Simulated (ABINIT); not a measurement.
## How much the frequency model matters in GW

Aim: the error of each frequency model and static limit against contour deformation.

Gaps and energies not marked as measured are computed: ABINIT 10.8.3, plane waves, norm-conserving files.

The database entry behind the starting cell differs from later determinations by our own check (0.1 to 0.3 % short, probably kX units), so it need not match the best structure at ambient conditions.

**1. Method**

For each crystal the dynamic treatments share orbitals, mesh, bands and screening cutoff; contour deformation is the reference. Hartree-Fock needs neither empty bands nor screening.

One of the inputs, for Cs2InAgCl6 (Fm-3m):

```
acell 3*1.0 Angstrom
rprim 
  0.000000000000 5.234500000000 5.234500000000
  5.234500000000 0.000000000000 5.234500000000
  5.234500000000 5.234500000000 0.000000000000
ntypat 4
znucl 55 49 47 17
natom 10
typat 1 1 2 3 4 4 4 4 4 4
xred 
  0.250000000000 0.250000000000 0.250000000000
  0.750000000000 0.750000000000 0.750000000000
  0.000000000000 0.000000000000 0.000000000000
  0.500000000000 0.500000000000 0.500000000000
  0.760210000000 0.239790000000 0.239790000000
  0.239790000000 0.760210000000 0.239790000000
  0.239790000000 0.760210000000 0.760210000000
  0.760210000000 0.239790000000 0.760210000000
  0.239790000000 0.239790000000 0.760210000000
  0.760210000000 0.760210000000 0.239790000000
pp_dirpath "pseudos"
pseudos "Cs.upf, In.upf, Ag.upf, Cl.upf"
ecut 37
ngkpt 2 2 2
nshiftk 1
shiftk 0 0 0
kptopt 1
chksymbreak 0
istwfk *1
occopt 1
irdwfk 1
optdriver 4
nband 262
gwcalctyp 0
ecutsigx 37
symsigma 1
nkptgw 1
kptgw 
  0.0000000000 0.0000000000 0.0000000000
bdgw 
  45 48
ecuteps 4.5
irdscr 1
ppmodel 1
indata_prefix "in"
outdata_prefix "out"
tmpdata_prefix "tmp"
```

**2. The crystals**

```tsv
crystal	space group	atoms	Å³/atom	start	mesh	bands	screening cutoff (eV)
Cs2InAgCl6 (Fm-3m)	Fm-3m	10	28.7	PBEsol	2×2×2	262	122.5
TlBr (Pm-3m)	Pm-3m	2	31.5	PBE	2×2×2	57	122.5
SiC (P6_3mc)	P6_3mc	4	10.3	PBE	6×6×4	180	228.6
CaSe (Fm-3m)	Fm-3m	2	25.8	PBE	4×4×4	84	152.4
GaN (P6_3mc)	P6_3mc	4	11.3	PBE	6×6×4	80	152.4
GaP (P6_3mc)	P6_3mc	4	20.2	LDA	3×3×2	138	152.4
BaH2 (P6_3/mmc)	P6_3/mmc	6	17.4	PBEsol	3×3×2	323	190.5
```

**3. Gaps on the mesh**

In eV.

```tsv
crystal	start	contour deformation	Godby-Needs	Hybertsen-Louie	von der Linden-Horsch	Engel-Farid	analytic continuation	COHSEX	Hartree-Fock
Cs2InAgCl6 (Fm-3m)	1.04	2.56	2.63	2.57	2.48	2.50	2.19	3.17	9.39
TlBr (Pm-3m)	1.86	2.38	2.36	2.36	2.36	2.39	2.31	3.41	7.69
SiC (P6_3mc)	2.28	3.05	2.98	3.11	2.94	3.12	3.06	4.24	9.13
CaSe (Fm-3m)	2.03	4.23	4.29	4.34	4.42	4.35	4.17	4.93	10.49
GaN (P6_3mc)	2.01	2.33	2.30	2.35	2.23	2.25	2.30	3.40	8.88
GaP (P6_3mc)	1.19	2.20	2.20	2.19	2.29	2.20	1.93	2.81	7.94
BaH2 (P6_3/mmc)	1.47	2.93	3.05	3.14	3.09	2.99	2.80	3.96	8.65
```

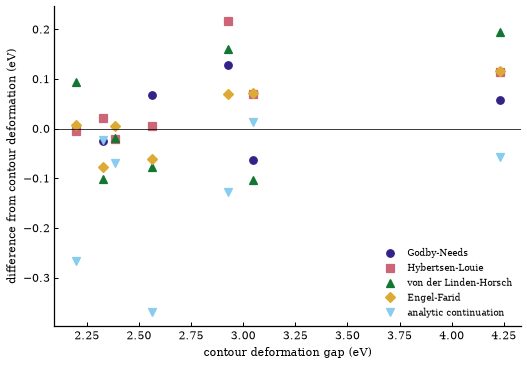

Each treatment against contour deformation.

**4. Differences**

```tsv
treatment	crystals	mean change from contour deformation (eV)	least	most	mean change (% of the gap)
Godby-Needs	7	+0.02	−0.06	+0.13	+1
Hybertsen-Louie	7	+0.06	−0.02	+0.22	+2
von der Linden-Horsch	7	+0.02	−0.10	+0.19	+0
Engel-Farid	7	+0.02	−0.08	+0.12	+0
analytic continuation	7	−0.13	−0.37	+0.01	−5
COHSEX	7	+0.89	+0.60	+1.20	+33
Hartree-Fock	7	+6.07	+5.30	+6.83	+225
```

**5. Outcome**

```yaml
crystals: 7
nearest_to_contour_deformation: Godby-Needs, +0.02 eV on average
farthest_from_contour_deformation: Hartree-Fock, +6.07 eV on average
```

What this shows: Of the dynamic models, Godby-Needs lies nearest to contour deformation (0.05 eV mean absolute difference) and analytic continuation farthest (0.13 eV). Relative to its gap, Cs2InAgCl6 (Fm-3m) responds most to analytic continuation: −0.37 eV on 2.56 eV. The static limits are another matter: COHSEX lacks the factor Z, and Hartree-Fock has no screening at all. For Cs2InAgCl6: a d shell, filled or nearly so, lies near the gap. One-shot GW converges very slowly in bands there, not always from below, and on a semilocal start the gap tends to come out low; starts rich in exact exchange can overshoot instead. For BaH2, CaSe, Cs2InAgCl6, GaN, GaP and TlBr: the many-body steps are scalar-relativistic: spin-orbit coupling is not in them. For CaSe, Cs2InAgCl6, GaN and TlBr: the norm-conserving file of at least one element keeps a d shell over frozen s and p shells of the same row. Exchange with those shells is missing from the self-energy, an error of 0.3 to 0.9 eV in cases checked, whose sign depends on which edge lies on those atoms. For TlBr: where an edge is built on 6p states of lead, bismuth or thallium, scalar-relativistic gaps usually stand too wide, by a few tenths to over one eV.

Measured cost of this study's runs, whether or not they are used above (ABINIT), on shared hosts:

| run | level | formula | atoms | k-mesh | cutoff | bands | screening cutoff | frequencies | hardware | runs | wall time |
| --- | --- | --- | --- | --- | --- | --- | --- | --- | --- | --- | --- |
| states at fixed density | PBEsol | BaH2; Cs2InAgCl6 | 6 to 10 | 2×2×2 to 3×3×2 | 32 Ha to 37 Ha | 288 to 355 | – | – | 8 MPI ranks of Intel Xeon Platinum 8488C (Sapphire Rapids) | 2 | 2.2 to 13 min each |
| screening | PBEsol | BaH2; Cs2InAgCl6 | 6 to 10 | 2×2×2 to 3×3×2 | 32 Ha to 37 Ha | 39 to 323 | 4.5 Ha to 7 Ha | various | 8 MPI ranks of Intel Xeon Platinum 8488C (Sapphire Rapids) | 18 | 7.1 s to 7.9 min each |
| G0W0 self-energy | PBEsol | BaH2; Cs2InAgCl6 | 6 to 10 | 2×2×2 to 3×3×2 | 32 Ha to 37 Ha | 39 to 323 | 4.5 Ha to 7 Ha | various | 8 MPI ranks of Intel Xeon Platinum 8488C (Sapphire Rapids) | 26 | 6.8 to 56 s each |
| one-shot SEX self-energy | PBEsol | BaH2; Cs2InAgCl6 | 6 to 10 | 2×2×2 to 3×3×2 | 32 Ha to 37 Ha | 262 to 323 | 4.5 Ha to 7 Ha | – | 8 MPI ranks of Intel Xeon Platinum 8488C (Sapphire Rapids) | 2 | 3.1 to 9.4 s each |
| one-shot COHSEX self-energy | PBEsol | BaH2; Cs2InAgCl6 | 6 to 10 | 2×2×2 to 3×3×2 | 32 Ha to 37 Ha | 262 to 323 | 4.5 Ha to 7 Ha | – | 8 MPI ranks of Intel Xeon Platinum 8488C (Sapphire Rapids) | 2 | 3.1 to 9.6 s each |
| one-shot Hartree-Fock self-energy | Hartree-Fock on PBEsol | BaH2; Cs2InAgCl6 | 6 to 10 | 2×2×2 to 3×3×2 | 32 Ha to 37 Ha | 16 to 50 | – | – | 8 MPI ranks of Intel Xeon Platinum 8488C (Sapphire Rapids) | 2 | 2.5 to 8.6 s each |
| states at fixed density | LDA | GaP | 4 | 3×3×2 | 45 Ha | 150 | – | – | 6 MPI ranks of Intel Xeon Platinum 8488C (Sapphire Rapids) | 1 | 62 s |
| screening | LDA | GaP | 4 | 3×3×2 | 45 Ha | 36 to 138 | 5.6 Ha | various | 8 MPI ranks of Intel Xeon Platinum 8488C (Sapphire Rapids) | 9 | 32 s to 6.2 min each |
| G0W0 self-energy | LDA | GaP | 4 | 3×3×2 | 45 Ha | 36 to 138 | 5.6 Ha | various | 8 MPI ranks of Intel Xeon Platinum 8488C (Sapphire Rapids) | 13 | 6.5 to 51 s each |
| one-shot SEX self-energy | LDA | GaP | 4 | 3×3×2 | 45 Ha | 30 | 5.6 Ha | – | 4 MPI ranks × 2 threads of Intel Xeon Platinum 8488C (Sapphire Rapids) | 1 | 4.4 s |
| one-shot COHSEX self-energy | LDA | GaP | 4 | 3×3×2 | 45 Ha | 30 | 5.6 Ha | – | 4 MPI ranks × 2 threads of Intel Xeon Platinum 8488C (Sapphire Rapids) | 1 | 7.6 s |
| one-shot Hartree-Fock self-energy | Hartree-Fock on LDA | GaP | 4 | 3×3×2 | 45 Ha | 30 | – | – | 8 MPI ranks of Intel Xeon Platinum 8488C (Sapphire Rapids) | 1 | 18 s |
| states at fixed density | PBE | GaN; SiC | 4 | 6×6×4 | 36 Ha to 37 Ha | 88 to 188 | – | – | 4 MPI ranks of Arm Neoverse V1 | 2 | 1.9 to 2.4 min each |
| screening | PBE | GaN; SiC | 4 | 6×6×4 | 36 Ha to 37 Ha | 23 to 180 | 5.6 Ha to 8.4 Ha | various | 4 MPI ranks of Arm Neoverse V1 | 18 | 21 s to 21 min each |
| G0W0 self-energy | PBE | GaN; SiC | 4 | 6×6×4 | 36 Ha to 37 Ha | 23 to 180 | 5.6 Ha to 8.4 Ha | various | 4 MPI ranks of Arm Neoverse V1 | 26 | 4.1 to 85 s each |
| one-shot SEX self-energy | PBE | GaN; SiC | 4 | 6×6×4 | 36 Ha to 37 Ha | 12 to 22 | 5.6 Ha to 8.4 Ha | – | 4 MPI ranks of Arm Neoverse V1 | 2 | 3.3 s each |
| one-shot COHSEX self-energy | PBE | GaN; SiC | 4 | 6×6×4 | 36 Ha to 37 Ha | 12 to 22 | 5.6 Ha to 8.4 Ha | – | 4 MPI ranks of Arm Neoverse V1 | 2 | 3.2 to 3.4 s each |
| one-shot Hartree-Fock self-energy | Hartree-Fock on PBE | GaN; SiC | 4 | 6×6×4 | 36 Ha to 37 Ha | 12 to 22 | – | – | 4 MPI ranks of Arm Neoverse V1 | 2 | 2.8 to 2.9 s each |
| states at fixed density | PBE | CaSe | 2 | 4×4×4 | 39 Ha | 92 | – | – | 4 MPI ranks of Arm Neoverse N1 | 1 | 44 s |
| screening | PBE | CaSe | 2 | 4×4×4 | 39 Ha | 21 to 84 | 5.6 Ha | various | 4 MPI ranks of Arm Neoverse N1 | 9 | 10 s to 2.4 min each |
| G0W0 self-energy | PBE | CaSe | 2 | 4×4×4 | 39 Ha | 21 to 84 | 5.6 Ha | various | 4 MPI ranks of Arm Neoverse N1 | 13 | 8.7 to 16 s each |
| one-shot SEX self-energy | PBE | CaSe | 2 | 4×4×4 | 39 Ha | 84 | 5.6 Ha | – | 4 MPI ranks of Arm Neoverse N1 | 1 | 6.2 s |
| one-shot COHSEX self-energy | PBE | CaSe | 2 | 4×4×4 | 39 Ha | 84 | 5.6 Ha | – | 4 MPI ranks of Arm Neoverse N1 | 1 | 6.2 s |
| one-shot Hartree-Fock self-energy | Hartree-Fock on PBE | CaSe | 2 | 4×4×4 | 39 Ha | 17 | – | – | 4 MPI ranks of Arm Neoverse N1 | 1 | 5.7 s |
| states at fixed density | PBE | TlBr | 2 | 2×2×2 | 27 Ha | 61 | – | – | 1 thread of Arm Neoverse V2 | 1 | 13 s |
| states at fixed density | PBE | TlBr | 2 | 2×2×2 | 27 Ha | 61 | – | – | 1 thread of Intel Xeon Platinum 8488C (Sapphire Rapids) | 1 | 14 s |
| screening | PBE | TlBr | 2 | 2×2×2 | 27 Ha | 18 to 57 | 4.5 Ha | various | 1 thread of Arm Neoverse V2 | 9 | 2.2 to 7.8 s each |
| screening | PBE | TlBr | 2 | 2×2×2 | 27 Ha | 18 to 57 | 4.5 Ha | various | 1 thread of Intel Xeon Platinum 8488C (Sapphire Rapids) | 9 | 1.9 to 6.2 s each |
| G0W0 self-energy | PBE | TlBr | 2 | 2×2×2 | 27 Ha | 18 to 57 | 4.5 Ha | various | 1 thread of Intel Xeon Platinum 8488C (Sapphire Rapids) | 13 | 3.1 to 5.6 s each |
| one-shot SEX self-energy | PBE | TlBr | 2 | 2×2×2 | 27 Ha | 57 | 4.5 Ha | – | 1 thread of Intel Xeon Platinum 8488C (Sapphire Rapids) | 1 | 1.8 s |
| one-shot COHSEX self-energy | PBE | TlBr | 2 | 2×2×2 | 27 Ha | 57 | 4.5 Ha | – | 1 thread of Intel Xeon Platinum 8488C (Sapphire Rapids) | 1 | 1.8 s |
| one-shot Hartree-Fock self-energy | Hartree-Fock on PBE | TlBr | 2 | 2×2×2 | 27 Ha | 14 | – | – | 1 thread of Arm Neoverse V2 | 1 | 1.9 s |
| one-shot Hartree-Fock self-energy | Hartree-Fock on PBE | TlBr | 2 | 2×2×2 | 27 Ha | 14 | – | – | 1 thread of Intel Xeon Platinum 8488C (Sapphire Rapids) | 1 | 1.7 s |

Each time is that of one step. Some steps read the files of earlier runs, which need not all be listed here.

[Logs are printed without paths, hosts, clocks, repeated set-up lines and the standing remarks that a program may print on its own settings, such as how far it seeks lower states.]

[Left out beforehand: crystals with runaway screening, known faults of the files or negative or very small gaps, and measured values struck by readers.]

[Hosts, paths, dates, database ids (printed as entryN), source tags and the programs' standing remarks are cut or masked in the printed files.]
